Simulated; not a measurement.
## La2Sb (I4/mmm): phonon-mediated transition temperature

What Tc do the phonons of La2Sb (I4/mmm) give, and how does it depend on μ*? The cell shown first is a relaxed one, from steps not shown here.

Main program and level: unnamed code; DFT PBEsol, scalar-relativistic, plane waves, PAW; PAW set soft_1.

Experimental background.

For La2Sb (sintered polycrystalline pellet from solid state reaction), “La2Sb, a layered superconductor with metal-metal bonds” (2011, arxiv:1102.1230) gives, by four-probe DC resistivity: superconducting transition temperature (zero-resistivity transition temperature) 5.2 K.

## (1) The cell after earlier relaxation steps

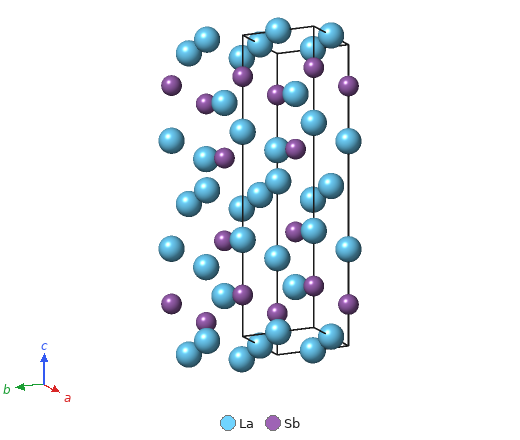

The cell as given, from a free direction (lanthanum blue, antimony purple). 1×2×1 cells are drawn. This picture shows the conventional cell, with its axes. Some periodic images of atoms are drawn too.

## (2) Resistivity: q 2×2×2, k 8×8×8, scattering 12×12×12

The run that gives the couplings also evaluates McMillan's and Allen and Dynes's formulas and, where asked, the Eliashberg equations, over a range of μ*.

input.yaml reads:

```yaml
crystal:
  lattice:
    - [-2.2850971615, 2.2850971615, 9.0058803028]
    - [2.2850971615, -2.2850971615, 9.0058803028]
    - [2.2850971615, 2.2850971615, -9.0058803028]
  atoms:
    - { symbol: La, position: [0.5, 0.0, 0.5] }
    - { symbol: La, position: [0.0, 0.5, 0.5] }
    - { symbol: La, position: [0.3206657666, 0.3206657666, 0.0] }
    - { symbol: La, position: [0.6793342334, 0.6793342334, 0.0] }
    - { symbol: Sb, position: [0.1374809281, 0.1374809281, 0.0] }
    - { symbol: Sb, position: [0.8625190719, 0.8625190719, 0.0] }
kpoints:
  mp_grid: { grid: [8, 8, 8] }
hamiltonian:
  xc: pbesol
  pseudopotentials: { kind: paw, paw: { folder: soft_1 }, xc_functional: pbe }
scf:
  occupations: { method: methfessel_paxton, width: 0.2 }
output:
  eigenvalues: true
phonons:
  method: dfpt
  qmesh: [2, 2, 2]
  temperatures: { t_max: 1000, t_step: 50 }
  qpath:
    path:
      - [[0.0, 0.0, 0.0], [0.0, 0.0, 0.5], [0.25, 0.25, 0.25], [0.0, 0.5, 0.0], [0.0, 0.0, 0.0], [0.5, 0.5, -0.5], [0.26609522, 0.73390478, -0.26609522]]
      - [[-0.26609522, 0.26609522, 0.26609522], [0.0, 0.0, 0.0]]
      - [[0.0, 0.0, 0.5], [-0.03219045, 0.03219045, 0.5]]
      - [[0.5, 0.5, -0.03219045], [0.5, 0.5, -0.5]]
    npoints: 10
  electrical_resistivity:
    mesh: [12, 12, 12]
    temperatures: [20.0, 50.0, 80.0, 100.0, 150.0, 200.0, 273.0, 300.0, 400.0, 500.0, 600.0, 800.0]
  superconductivity: { mesh: [12, 12, 12] }
```

Started as:

```console
$ dft run input.yaml --threads 8 --pin off --max-ram 20480MiB --backend cpu --events-out ev --progress --plain --runs-dir out
```

Numbers of over 12 decimals in the logs are rounded to 6 here.

What it wrote:

```text
Warning: phonons: the dynamical matrix that this run interpolates holds no multipole term above the dipole-dipole one, and a site of this crystal is no centre of inversion, so its interpolated transverse optical and acoustic branches and sound speeds can stay off near Gamma, and the density of states and the thermodynamics with them. What a run solves at a wave vector of phonons.qpoints, Gamma apart, where the deck admits one, is free of this, and under fd what a larger phonons.supercell samples
Engine: dft, aarch64-unknown-linux-gnu
Pseudopotentials: kind: paw
Pseudopotential: La, paw, valence charge 11, recommended cutoff 420 eV (normal), soft_1/La.paw
Pseudopotential: Sb, paw, valence charge 15, recommended cutoff 420 eV (normal), soft_1/Sb.paw
Functional definition: PBEsol
  exchange = pbesol_x
  correlation = pbesol_c
Crystal: 6 atoms, lattice volume = 188.103 Å³
Basis set: ecut = 420 eV, 3671 PW (Γ), exchange–correlation on 128×128×128 points (8 copies of the dense FFT grid, shifted against one another)
Bands: 45, of which v1, the nominal top of the filled ones, is band 37 counted from 1 (36 counted from 0)
Symmetry: 16 space group operations
k-points: 59 of 512
Non-local potential: La, projectors of the file, l = 0: 3, l = 1: 2, l = 2: 2, l = 3: 3
Non-local potential: Sb, projectors of the file, l = 0: 2, l = 1: 2, l = 2: 2, l = 3: 1
PAW form: soft (Blöchl's): semilocal exchange-correlation on the pseudo side does not see the compensation charge
PAW frozen core: La, regenerated for the run's functional, and the local potential with it (the file was generated under x = pbe(κ = 0.804, μ = 0.219515), c = pbe(β = 0.066725))
PAW frozen core: Sb, regenerated for the run's functional, and the local potential with it (the file was generated under x = pbe(κ = 0.804, μ = 0.219515), c = pbe(β = 0.066725))
PAW one-centre angular grid: La, 590 points (default); XC on 64 Gauss nodes
PAW one-centre angular grid: Sb, 590 points (default); XC on 64 Gauss nodes
Initial density: superposition of atomic densities (chi_scale 0.1, normalization cell, long waves kept (reshape's long-wave potential 0.14 eV rms))
Initial wavefunctions: pseudopotential atomic-orbital guess
Functional: x = pbesol(κ = 0.804, μ = 0.123457), c = pbesol(β = 0.046)
SCF iter   1: F=—  HF=-37476.526525 eV  |F-HF|=—  |Δ(HF+E_count)|=         —  Δρ=7.18e-2  dr2=1.02e2  ethr=3.10e-3  ⟨swp⟩=6.4  Hψ=25381  notcnv=0
automatic band count: the SCF goes on with 53 bands, as 45 were too few: they end inside the smearing window of the response
preconditioner: auto → Kerker (q_TF=auto, 2.335 Å⁻¹)  [metal: Δε(μ)=0.007 eV  Ē_g=7.953 eV  σ=0.200 eV  W_gap=0.03  n_scr=42 (ndim 8)  ℏωp=15.8 eV  f_vac=0.000  D(μ)=7.12/eV (n_scr^D=50)]
SCF iter   2: F=—  HF=-37470.493509 eV  |F-HF|=—  |Δ(HF+E_count)|=    6.03e0  S|Δr|=    0.00e0  Δρ=4.08e-2  dr2=3.16e1  ethr=3.10e-3  ⟨swp⟩=4.2  Hψ=7496  notcnv=0  defer=153
SCF iter   3: F=—  HF=-37468.011955 eV  |F-HF|=—  |Δ(HF+E_count)|=    2.48e0  S|Δr|=    0.00e0  Δρ=1.72e-2  dr2=7.56e-1  ethr=3.10e-3  ⟨swp⟩=10.4  Hψ=11161  notcnv=0  defer=226
SCF iter   4: F=—  HF=-37467.799204 eV  |F-HF|=—  |Δ(HF+E_count)|=   2.13e-1  S|Δr|=    0.00e0  Δρ=4.76e-3  dr2=6.00e-2  ethr=1.02e-3  ⟨swp⟩=6.6  Hψ=6966  notcnv=0  defer=299
SCF iter   5: F=—  HF=-37467.781915 eV  |F-HF|=—  |Δ(HF+E_count)|=   1.73e-2  S|Δr|=    0.00e0  Δρ=8.62e-4  dr2=2.97e-3  ethr=8.11e-5  ⟨swp⟩=5.1  Hψ=6853  notcnv=0  defer=333
SCF iter   6: F=—  HF=-37467.781704 eV  |F-HF|=—  |Δ(HF+E_count)|=   2.11e-4  S|Δr|=    0.00e0  Δρ=3.97e-4  dr2=7.76e-4  ethr=4.01e-6  ⟨swp⟩=2.7  Hψ=5504  notcnv=0  defer=312
SCF iter   7: F=—  HF=-37467.781565 eV  |F-HF|=—  |Δ(HF+E_count)|=   1.39e-4  S|Δr|=    0.00e0  Δρ=1.04e-4  dr2=3.59e-5  ethr=1.05e-6  ⟨swp⟩=2.9  Hψ=5248  notcnv=0  defer=304
[...]
Hall coefficient in a weak field at 500 K (a third of the trace): 1.649e-10 m³/C (as a tensor it moves by 15.1 % between the two finest meshes); by each state's relaxation time: 1.654e-10 m³/C; by a constant relaxation time: 7.224e-11 m³/C
  mean free path at 600 K (of a tensor a third of its trace): 0.741 nm by what each carries, 0.537 by the Fermi surface alone
  Hall coefficient in a weak field at 600 K (a third of the trace): 1.105e-10 m³/C (as a tensor it moves by 18.5 % between the two finest meshes); by each state's relaxation time: 1.085e-10 m³/C; by a constant relaxation time: 6.311e-11 m³/C
  mean free path at 800 K (of a tensor a third of its trace): 0.608 nm by what each carries, 0.412 by the Fermi surface alone
  Hall coefficient in a weak field at 800 K (a third of the trace): 1.143e-11 m³/C (as a tensor it moves by 24.8 % between the two finest meshes); by each state's relaxation time: 6.331e-12 m³/C; by a constant relaxation time: 3.914e-11 m³/C
  the resistivity times a path that all electrons share, by the Fermi surface of the deck's mesh alone (a third of the trace): 1.732e-15 Ω·m²
  not converged in the mesh (λ; λ_tr; the resistivity at 20 K by 23.00 %; the resistivity at 50 K by 28.23 %; the resistivity at 80 K by 29.13 %; the resistivity at 100 K by 29.51 %; the resistivity at 150 K by 28.07 %; the resistivity at 200 K by 26.47 %; the resistivity at 273 K by 23.95 %; the resistivity at 300 K by 22.95 %; the resistivity at 400 K by 20.00 %; the resistivity at 500 K by 17.61 %; the resistivity [...]
  vibrations of 8 cells: unjudged by the run; compare a larger repeat
  the changes of the potential over all sites missed a rigid shift's by 0.00 % (the site terms' by 0.04 %)
  at the force constants' own smearing the fine mesh and the k-points of their solves give squared frequencies that differ by 13.6 % of the larger at the most, at (0, 0, -0.5)
--- Superconductivity: potentials and phonons of a 2×2×2 supercell ---
           mesh         λ    ħω_log (meV)  μ* declared at (meV)
       12×12×12    1.3319           5.327                7.526
          6×6×6    1.2249           5.522                7.530
          3×3×3    1.2097           6.431                8.096
  λ by the species' shares of the modes' patterns: La 1.1177, Sb 0.2143
  with the Fermi level up to 16.8 meV (the hardest mode) off, states and modes as they are: density of states 4.2922 to 6.0309 /eV of one spin and cell, λ 1.2858 to 2.1144
  transition temperature on the deck's mesh (K), isotropic and anisotropic, restricted to the Fermi surface (FSR) and over the full bandwidth (FBW), and the last with the density of states resolved in a narrower window:
        μ*   McMillan   Allen–Dynes      iso. FSR      iso. FBW    aniso. FSR    aniso. FBW  narrow window
      0.08      6.664         7.528         7.561         7.576         8.314         8.377          8.370
      0.10      6.245         6.974         6.867         6.879         7.672         7.729          7.723
      0.12      5.827         6.444         6.207         6.216         7.065         7.117          7.112
      0.13      5.619         6.187         5.890         5.898         6.776         6.825          6.821
      0.14      5.412         5.935         5.583         5.590         6.495         6.541          6.538
      0.16      5.000         5.444         4.995         5.000         5.962         6.004          6.002
      0.20      4.193         4.510         3.933         3.935         5.009         5.041          5.042
  isotope coefficients −∂ln Tc/∂ln M under μ* = 0.13, the force constants as they are, of the isotropic transitions restricted to the Fermi surface and over the full bandwidth: La 0.420 and 0.421, Sb 0.035 and 0.036
  gaps at the Fermi level over the full bandwidth under μ* = 0.1, 1.932 K: 0.326 to 1.932 meV
  gaps at the Fermi level over the full bandwidth under μ* = 0.13, 1.706 K: 0.201 to 1.710 meV
  gaps at the Fermi level over the full bandwidth under μ* = 0.16, 1.501 K: 0.098 to 1.518 meV
  not converged in the mesh (λ): between neighbouring meshes, the two finest first, λ moves by 8.03 % and 1.24 % and the anisotropic transition temperature over the full bandwidth at μ* = 0.13 by 2.21 % and 2.47 %; converged means that the two finest part by at most 2.00 % and 5.00 %
  vibrations of 8 cells: unjudged by the run; compare a larger repeat
  the changes of the potential over all sites missed a rigid shift's by 0.00 % (the site terms' by 0.04 %)
  at the force constants' own smearing the fine mesh and the k-points of their solves give squared frequencies that differ by 13.6 % of the larger at the most, at (0, 0, -0.5)
[key lines of the parts left out:]
SCF converged after 13 iterations
Free energy (F): -37467.781562 eV
Fermi energy:    11.889781 eV
```

Elapsed: 64 min, on 8 threads of Arm Neoverse V1, shared host; peak memory 19 GiB.

Numbers from this step:

```yaml
volume_per_atom: 31.35 Å³/atom
metallic_on_mesh: yes
gap_on_the_k_mesh: 0 eV
zero_point_energy: 0.1001 eV/cell
share_of_imaginary_modes_in_the_plain_interpolation_between_solved_wavevectors: 0
highest_frequency_solved_or_plainly_interpolated: 135.4 cm⁻¹
debye_temperature_second_moment: 175 K
resistivity_at_300_k: 164.1 μΩ cm, mean of the axes
coupling_constant_lambda: 1.332
density_of_states_at_the_fermi_level: 4.473 states/eV a spin and cell
log_mean_phonon_energy_omega_log: 5.327 meV
transport_coupling_constant_lambda_tr: 1.631, 1.631, 1.097 (xx, yy, zz)
drude_plasma_energy: 3.796, 3.796, 2.139 eV (xx, yy, zz)
resistivity_times_mean_free_path: 12.01, 12.01, 27.96 × 10⁻¹⁶ Ω m² (xx, yy, zz)
second_moment_phonon_energy_omega: 7.526 meV
```

Transition temperatures:

```
  μ*  McMillan Tc (K)  Allen–Dynes Tc (K)  isotropic Fermi-surface Tc (K)  isotropic full bandwidth Tc (K)  anisotropic Fermi-surface Tc (K)  anisotropic full bandwidth Tc (K)  anisotropic narrow window Tc (K)
0.08             6.66                7.53                            7.56                             7.58                              8.31                               8.38                              8.37
 0.1             6.25                6.97                            6.87                             6.88                              7.67                               7.73                              7.72
0.12             5.83                6.44                            6.21                             6.22                              7.07                               7.12                              7.11
0.13             5.62                6.19                            5.89                              5.9                              6.78                               6.82                              6.82
0.14             5.41                5.93                            5.58                             5.59                              6.49                               6.54                              6.54
0.16                5                5.44                               5                                5                              5.96                                  6                                 6
 0.2             4.19                4.51                            3.93                             3.94                              5.01                               5.04                              5.04
```

The Eliashberg function α²F has structure finer than the step of the table below, so its rows give means over 1 meV, whole bins alone (the curve runs from 0.066 to 16.7 meV). Peaks (meV: height): α²F 1.8: 0.436, 5.4: 0.699, 7.8: 0.844, 9.5: 0.916, 11.5: 0.382, 12.1: 0.414, 16.1: 0.552; α²F tr 1.8: 0.502, 5.4: 0.783, 7.8: 0.807, 9.5: 1.04, 11.5: 0.406, 12.1: 0.485, 16.1: 0.615.

Table of Eliashberg function α²F by phonon energy; means over each step:

```
phonon energy (meV)      α²F   α²F tr
                  1  0.00937  0.00806
                  2    0.230    0.260
                  3    0.142    0.161
                  4    0.139    0.157
                  5    0.355    0.399
                  6    0.350    0.399
                  7    0.453    0.463
                  8    0.626    0.619
                  9    0.383    0.446
                 10    0.540    0.580
                 11    0.270    0.283
                 12    0.282    0.311
                 13   0.0469   0.0505
                 14   0.0693   0.0833
                 15    0.174    0.183
                 16    0.306    0.320
```

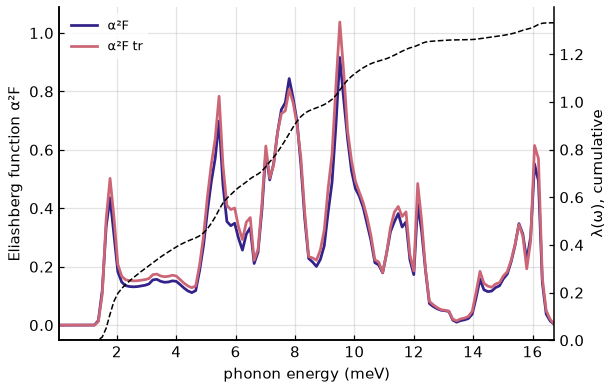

Eliashberg function α²F, plotted against phonon energy. The dashed line is the running λ.

The Eliashberg function α²F has structure finer than the step of the table below, so its rows give means over 1 meV, whole bins alone (the curve runs from 0.066 to 16.7 meV). Peaks (meV: height): α²F 1.8: 0.436, 5.4: 0.699, 7.8: 0.844, 9.5: 0.916, 11.5: 0.382, 12.1: 0.414, 16.1: 0.552; La 1.8: 0.433, 5.4: 0.561, 7.8: 0.645, 9.5: 0.817, 11.5: 0.349, 12.1: 0.370, 16.1: 0.216; Sb 5.4: 0.138, 7.8: 0.199, 9.5: 0.0988, 15.5: 0.218, 16.1: 0.335.

Eliashberg function α²F against phonon energy; means over each step:

```
phonon energy (meV)      α²F       La       Sb
                  1  0.00937  0.00926   1.0e-4
                  2    0.230    0.227  0.00220
                  3    0.142    0.134  0.00786
                  4    0.139    0.123   0.0160
                  5    0.355    0.286   0.0691
                  6    0.350    0.272   0.0776
                  7    0.453    0.352    0.101
                  8    0.626    0.487    0.138
                  9    0.383    0.336   0.0469
                 10    0.540    0.477   0.0631
                 11    0.270    0.233   0.0371
                 12    0.282    0.252   0.0297
                 13   0.0469   0.0422  0.00466
                 14   0.0693   0.0186   0.0507
                 15    0.174   0.0553    0.119
                 16    0.306    0.117    0.189
```

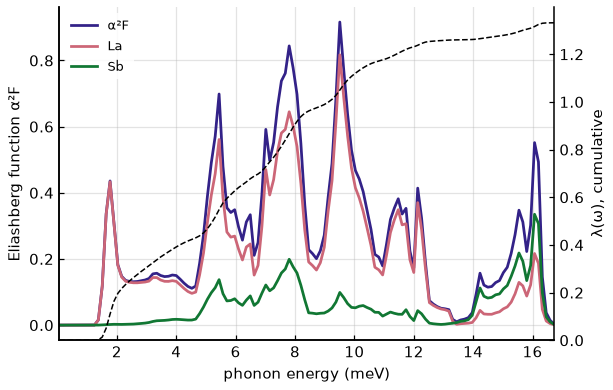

Eliashberg function α²F, plotted against phonon energy. The dashed line is the running λ.

Anisotropic full-bandwidth solution, weighted at the Fermi level. Gaps:

```
 mu*  T (K)  mean gap (meV)  5 % (meV)  95 % (meV)  mean Z
 0.1   1.93            1.26      0.697        1.76     2.2
 0.1   3.86            1.19       0.66        1.68    2.21
 0.1    5.8           0.962       0.53        1.37    2.26
 0.1   6.96            0.65      0.358       0.925     2.3
0.13   1.71            1.07      0.548        1.53    2.22
0.13   3.41            1.02      0.516        1.47    2.23
0.13   5.12           0.816      0.411         1.2    2.27
0.13   6.14            0.55      0.275       0.814    2.31
0.16    1.5           0.907      0.419        1.33    2.24
0.16      3           0.858      0.392        1.27    2.24
0.16    4.5           0.686      0.308        1.04    2.28
0.16    5.4           0.461      0.205       0.706    2.31
```

Table of dTc/da2F by phonon energy:

```
phonon energy (meV)  dTc/da2F (K/meV)
                  1              1.44
                  2              2.32
                  3              2.69
                  4              2.74
                  5              2.67
                  6              2.54
                  7              2.39
                  8              2.25
                  9              2.11
                 10              1.98
                 11              1.86
                 12              1.75
                 13              1.65
                 14              1.56
                 15              1.47
                 16              1.40
```

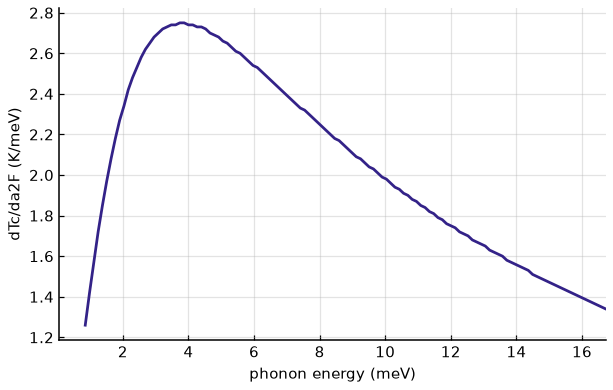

dTc/da2F, plotted against phonon energy.

Share of the Fermi-level states against lambda of a state:

```
lambda of a state  share of the Fermi-level states
             0.38                           0.0359
             0.53                           0.0337
             0.69                           0.0418
             0.84                           0.0841
             0.99                            0.120
             1.15                            0.192
             1.30                            0.113
             1.45                           0.0821
             1.60                           0.0897
             1.76                            0.039
             1.91                           0.0186
             2.06                           0.0684
             2.22                           0.0279
             2.37                           0.0109
             2.52                           1.0e-4
             2.67                           0.0091
             2.83                           0.0073
             2.98                           0.0205
             3.13                           0.0066
             3.29                                0
             3.44                                0
             3.59                                0
             3.75                                0
             3.90                                0
```

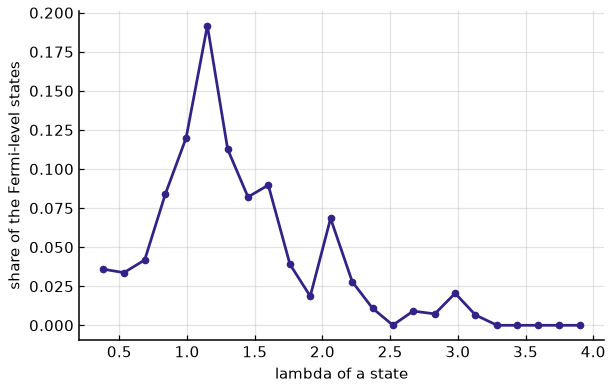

Share of the Fermi-level states, plotted against lambda of a state.

## (3) Results

* meshes: q 2×2×2, k 8×8×8, scattering 12×12×12
* coupling constant λ: 1.33
* log mean phonon energy ħω_log: 5.33 meV
* Allen–Dynes Tc at μ* = 0.1: 6.97 K
* Allen–Dynes Tc at μ* = 0.13: 6.19 K
* anisotropic Eliashberg Tc at μ* = 0.1: 7.73 K
* anisotropic Eliashberg Tc at μ* = 0.13: 6.82 K

In the last run (PBEsol, q 2×2×2, k 8×8×8, scattering 12×12×12), with λ = 1.3 and ħω_log = 5.33 meV, Tc at μ* = 0.13 is 5.6 K by McMillan's formula, 6.2 K by Allen and Dynes's and 6.8 K by the anisotropic Eliashberg equations. Allen and Dynes's formula meets the measured 5.2 K at μ* near 0.17. Raising μ* from 0.10 to 0.16 lowers the Allen–Dynes value from 7.0 to 5.4 K. The mean gap at a quarter of Tc gives 2Δ/k_B Tc = 3.64, against 3.53 in weak-coupling theory. The gap spreads from 0.55 to 1.5 meV over nine tenths of the Fermi surface. By the run's own test λ is not converged in the fine mesh: it moves by 8 % between the two finest. The run's transport test calls it not converged in the mesh; ρ(300 K) moves by 23 % in the component that moves most. These meshes are coarse. μ* is a typed number, phonons are harmonic, and spin fluctuations are left out; at μ* = 0.13 McMillan's formula turns 1 % in λ into about 1.2 % in Tc.

Comparison with the measured values:

| quantity | measured | Allen–Dynes, PBEsol, q 2×2×2, fine 12×12×12 | Eliashberg, PBEsol, q 2×2×2, fine 12×12×12 |
| --- | --- | --- | --- |
| superconducting transition temperature (μ* = 0.13) (kelvin) | 5.2 | 6.19 (+19.0 %) | 6.82 (+31.2 %) |

Measured values from arxiv:1102.1230 (2011).

How well it matches: For the superconducting transition temperature, of the levels listed nearest comes Allen–Dynes, PBEsol, q 2×2×2, fine 12×12×12 (+19.0 %, fair agreement) and farthest Eliashberg, PBEsol, q 2×2×2, fine 12×12×12 (+31.2 %, a clear miss). Limits of convergence are named above.

[Logs are printed without paths, hosts, clocks, repeated set-up lines and the standing remarks that a program may print on its own settings, such as how far it seeks lower states.]

[Hosts, paths, dates, database ids (printed as entryN), source tags and the programs' standing remarks are cut or masked in the printed files.]
